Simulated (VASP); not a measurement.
# The crystal structure of ScAs

ScAs in the cubic space group Fm3̄m, with a = 5.416 Å. Cell and atoms were relaxed with PBEsol in VASP.

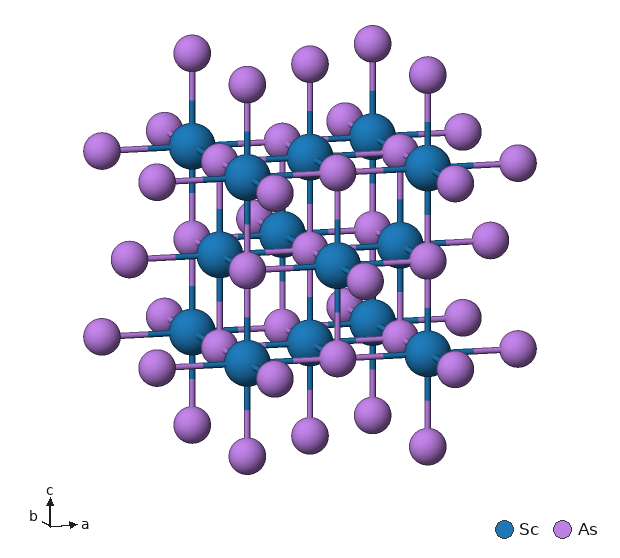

Atoms beyond the cell are drawn where they complete the neighbours of those inside.

## Questions

1. How many As atoms surround each Sc, and how are they arranged?
2. And seen from As: to which atoms is it bound?
3. Which formula do these two numbers give?

## Answers

1. Six As, at the corners of a regular octahedron, 2.71 Å away.
2. To six Sc.
3. Each Sc has 6 bonds to As and each As has 6 to Sc, so there is 6/6 = 1 As for each Sc: ScAs.

Run time: 7.6 s on 4 MPI ranks of AMD EPYC 7R13 (Zen 3), shared host (VASP, cell relaxation, PBEsol, ScAs, 2 atoms, k-mesh 6×6×6, cutoff 450 eV).
